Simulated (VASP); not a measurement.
# Density of states of ZrN

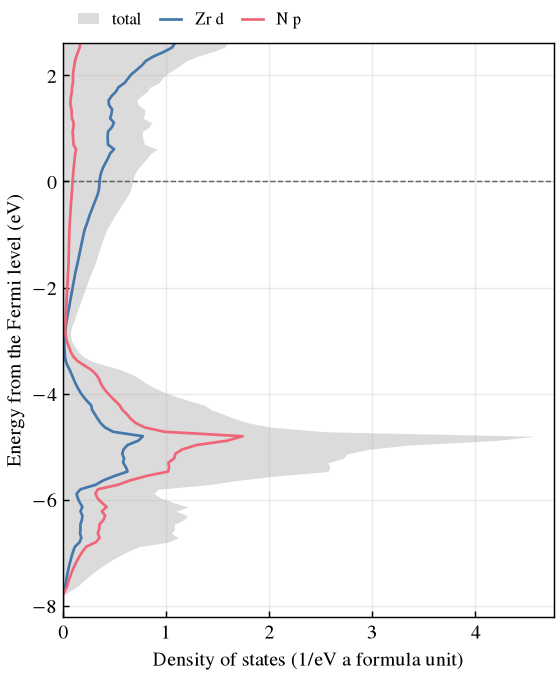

ZrN (space group Fm3̄m, No. 225), a = 4.551 Å. Calculated in VASP with the AM05 functional (11 × 11 × 11 k-points). The cell was relaxed with AM05. Zero is the Fermi level.

The density of states at the Fermi level is 0.67 per eV and formula unit; within 0.3 eV of it the states are mostly Zr d (about 55 %), then N p (15 %). The filled states reach without a break from zero down to about −7.7 eV and hold 7 electrons a formula unit; taken together they are a mix of N p (35 %) and Zr d (25 %). The uppermost eV alone is mainly Zr d (about 50 %). The run's other 10 electrons a formula unit lie deeper. The curves by orbital and the shares of the total count only what lies inside spheres round the atoms; the rest lies between them.

Cost of the run (VASP, SCF and DOS, AM05, ZrN, 2 atoms, k-mesh 11×11×11, cutoff 520 eV): 8.8 s of wall time on 2 MPI ranks of Intel Xeon 6975P-C (Granite Rapids), shared host.
